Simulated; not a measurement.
**A series of single points on HfO$_{2}$**

System: HfO$_{2}$ (Fm-3m, 3 atoms in the cell).
Method: Kohn-Sham DFT of a periodic cell, PBEsol with D3(BJ)+ATM, all-electron LAPW, scalar-relativistic, spin-polarised.

The 7 runs differ only in the geometry, by an even scaling of the cell at fixed fractional positions. The total moment is held fixed by the input. The structure derives from an entry of the Crystallography Open Database.

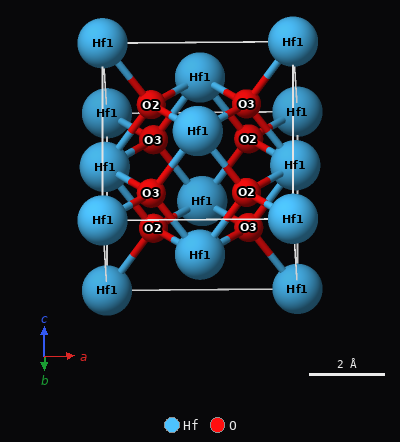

Figure 1. The structure of run 4 (ball-and-stick view of the cell 4 times as large as that of the calculation, set on its symmetry axes, seen at an oblique angle; atoms are numbered from 1 in the order of the input).

## Input of run 4
```yaml
crystal:
  lattice:
    - [0.0, 2.5575, 2.5575]
    - [2.5575, 0.0, 2.5575]
    - [2.5575, 2.5575, 0.0]
  atoms:
    - { symbol: Hf, position: [0.0, 0.0, 0.0] }
    - { symbol: O, position: [0.75, 0.75, 0.75] }
    - { symbol: O, position: [0.25, 0.25, 0.25] }
kpoints:
  mp_grid: { grid: [9, 9, 9] }
scf:
  occupations: { method: fermi_dirac, width: 0.05 }
hamiltonian:
  xc: pbesol
  dispersion: d3bjatm
  pseudopotentials: { kind: all_electron, lapw: { basis_error: 0.001 } }
magnetization:
  spin_polarized: true
  initial_magnetization: 0.0
  spin_locking: { lock_magnetization: hard }
output:
  forces: true
  stress: true
  eigenvalues: true
```

Command:
```bash
dft run input.yaml --threads 2 --pin off --max-ram 5120MiB --backend cpu --events-out ev --progress --plain --runs-dir out
```

Lattice vectors (Å) and fractional positions of run 4:
```
   0.000000    2.557500    2.557500
   2.557500    0.000000    2.557500
   2.557500    2.557500    0.000000
Hf  0.000000  0.000000  0.000000
O   0.750000  0.750000  0.750000
O   0.250000  0.250000  0.250000
```

Run 5 differs from it as follows:
```diff
-    - [0.0, 2.5575, 2.5575]
-    - [2.5575, 0.0, 2.5575]
-    - [2.5575, 2.5575, 0.0]
+    - [0.0, 2.5744375797, 2.5744375797]
+    - [2.5744375797, 0.0, 2.5744375797]
+    - [2.5744375797, 2.5744375797, 0.0]
```

## Results, with one run withheld

```tsv
run	volume per atom (Å³)	free energy per atom, from the lowest run given (meV)	pressure (GPa)	gap on the mesh (eV)
1	10.483	0.00	2.47	3.85
2	10.706	0.61	−3.23	3.80
3	10.929	8.72	−8.33	3.75
4	11.152	23.56	−12.90	3.69
5	11.375	?	?	?
6	11.598	70.69	−20.66	3.60
7	11.821	101.78	−23.94	3.55
```

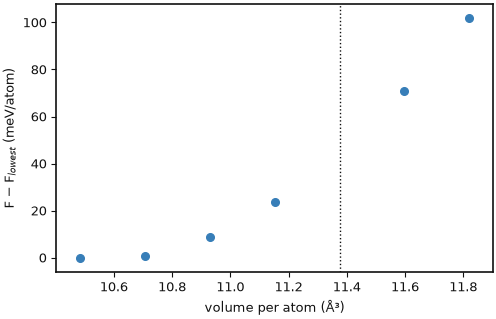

Figure 2. Free energy per atom of the runs given; the dotted line marks run 5.

Estimate the energy of run 5 from the others.

A cubic polynomial in V^(−2/3) (the Birch–Murnaghan form), fitted to the 6 runs given, misses them by under 0.01 meV per atom. With x = V^(−2/3) − 0.20098 Å⁻², it reads F = 19.439 − 6130.6 x + 4.6437e+05 x² + 2.8539e+05 x³ (meV per atom). At run 5 it gives 44.43 meV per atom, and the run itself gives 44.42. The slope of the fit gives a pressure −dF/dV of −17.00 GPa there, and the run prints −17.00 GPa. The fit has its minimum at 10.577 Å³ per atom, where V d²F/dV² gives 273 GPa: the bulk modulus at this level, since symmetry fixes the shape and the positions. The gap on the mesh goes, without turning, from 3.85 eV in run 1 to 3.55 eV in run 7; run 5 has 3.64 eV. These are gaps of this functional on this mesh, which can miss the band edges; they aren't the measured gap.

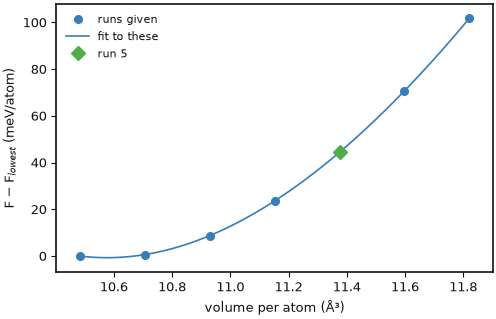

Figure 3. The fit and the withheld run.

## Output, shortened to warnings, some set-up lines, iterations and results (run 5)
```
Basis set: ecut = 365.74768696321746 eV, 537 PW (Γ), exchange–correlation at level 2
Symmetry: 48 space group operations
k-points: 35 of 729
Initial density: superposition of atomic densities (chi_scale 0.1, normalization cell, long waves kept (reshape's long-wave potential 0.00 eV rms))
[...]
SCF iter   1: F=—  HF=-414220.346860 eV  |F-HF|=—  |Δ(HF+E_count)|=         —  Δρ=6.69e-2 (↑6.69e-2 ↓6.69e-2)  dr2=7.22e0  dr2_m=0.00e0  M=0.000 μB ∫|m|=0.000 μB  β_m=0.30  …
SCF iter   2: F=—  HF=-414216.508466 eV  |F-HF|=—  |Δ(HF+E_count)|=    3.84e0  Δρ=1.67e-2 (↑1.67e-2 ↓1.67e-2)  dr2=4.28e-1  dr2_m=0.00e0  M=0.000 μB ∫|m|=0.000 μB  β_m=0.32  …
SCF iter   3: F=—  HF=-414216.413514 eV  |F-HF|=—  |Δ(HF+E_count)|=         —  Δρ=9.20e-3 (↑9.20e-3 ↓9.20e-3)  dr2=1.18e-1  dr2_m=0.00e0  M=0.000 μB ∫|m|=0.000 μB  β_m=0.50  …
SCF iter   4: F=—  HF=-414216.392603 eV  |F-HF|=—  |Δ(HF+E_count)|=   2.09e-2  Δρ=2.27e-3 (↑2.27e-3 ↓2.27e-3)  dr2=7.39e-3  dr2_m=0.00e0  M=0.000 μB ∫|m|=0.000 μB  β_m=0.44  …
SCF iter   5: F=—  HF=-414216.386736 eV  |F-HF|=—  |Δ(HF+E_count)|=   5.87e-3  Δρ=5.02e-4 (↑5.02e-4 ↓5.02e-4)  dr2=3.38e-4  dr2_m=0.00e0  M=0.000 μB ∫|m|=0.000 μB  β_m=0.58  …
SCF iter   6: F=—  HF=-414216.386803 eV  |F-HF|=—  |Δ(HF+E_count)|=   6.66e-5  Δρ=1.53e-4 (↑1.53e-4 ↓1.53e-4)  dr2=3.31e-5  dr2_m=0.00e0  M=0.000 μB ∫|m|=0.000 μB  β_m=0.74  …
SCF iter   7: F=—  HF=-414216.386786 eV  |F-HF|=—  |Δ(HF+E_count)|=   1.65e-5  Δρ=1.27e-5 (↑1.27e-5 ↓1.27e-5)  dr2=1.33e-7  dr2_m=0.00e0  M=0.000 μB ∫|m|=0.000 μB  β_m=0.81  …
SCF iter   8: F=-414216.386786 eV  HF=-414216.386786 eV  |F-HF|=6.11e-9  |Δ(HF+E_count)|=   1.99e-7  Δρ=2.67e-6 (↑2.67e-6 ↓2.67e-6)  dr2=7.35e-9  dr2_m=0.00e0  M=0.000 μB …
SCF 1 converged in 8 iterations: F = -414216.386786 eV  dr2 = 7.35e-9
SCF converged after 8 iterations
Stability checked in part: among states of this total moment a probe did not find this state unstable; a lower state of another moment was not looked for (fixed_total_moment; see scf.lower_state_search)
Magnetization: 0.0000 μB (29.0000 up, 29.0000 down)
Absolute magnetization: 0.0000 μB (∫|ρ↑−ρ↓|)
Spin contamination: 0.0000 ħ² per cell (⟨S²⟩ above its minimum at these occupations)
Per-site moments (μB) at R_I (Å): [(0.0, 1.2708001800182844), (0.0, 0.9587281312366798), (0.0, 0.9587281312366798)]
Free energy (F): -414216.386786 eV
Harris-Foulkes:  -414216.386786 eV  (|F-HF|=6.11e-9)
Internal energy: -414216.386786 eV  (E = F + TS)
E sigma→0 (E₀):  -414216.386786 eV
Fermi energy:    17.013468 (↑ 17.013468, ↓ 17.013468) eV
--- Per-component energies (eV) ---
  E_band       = -5923.019360
  E_kinetic    = 460373.088152
  E_xc         = -8743.349033
  E_electrostatic = -865845.525371  (all electrons and nuclei)
  E_disp       = -0.600534  (pairwise vdW)
  E_smearing   = -0.000000  (= −TS)
  E_closure    = 0.000000  (closes the sum)
  E_atoms      = -414187.077045  (free atoms, spherical and without spin; not in F)
  Σ components = -414216.386786   (vs F -414216.386786, Δ=0.00e0)
  Basis errors (estimates in eV, not in F): energy 3.7e-4 per atom: plane waves 3.3e-4 (1.9e-4 summed), levels above the bands 7.9e-86, relativity 5.4e-8, radial functions 3.9e-5, core shells 1.0e-6; eigenvalues (radial functions only) 6.1e-6; not estimated: angular momenta, meshes, grids; target …
--- Forces (eV/Å), atoms counted from 1 ---
  atom   1  Hf     0.00000000    -0.00000000    -0.00000000
  atom   2  O     -0.00000000     0.00000000     0.00000000
  atom   3  O     -0.00000000     0.00000000    -0.00000000
  max |Σ_I F_I| component: 1.39e-17 eV/Å
--- Stress (GPa, compression-positive) ---
      -16.995997      -0.000000      -0.000000
       -0.000000     -16.995997      -0.000000
       -0.000000      -0.000000     -16.995997
  P = ⅓ Tr σ = -16.9960 GPa (-169.960 kbar)
```

Notes: Spin–orbit coupling is left out, which matters for Hf.

Run times: 7 timed runs behind this (inputs of 3 atoms) needed 14 to 19 s of wall time each (median 17 s), on 2 threads of Intel Xeon 6975P-C (Granite Rapids). The hosts were shared with other jobs. The program was a development build.
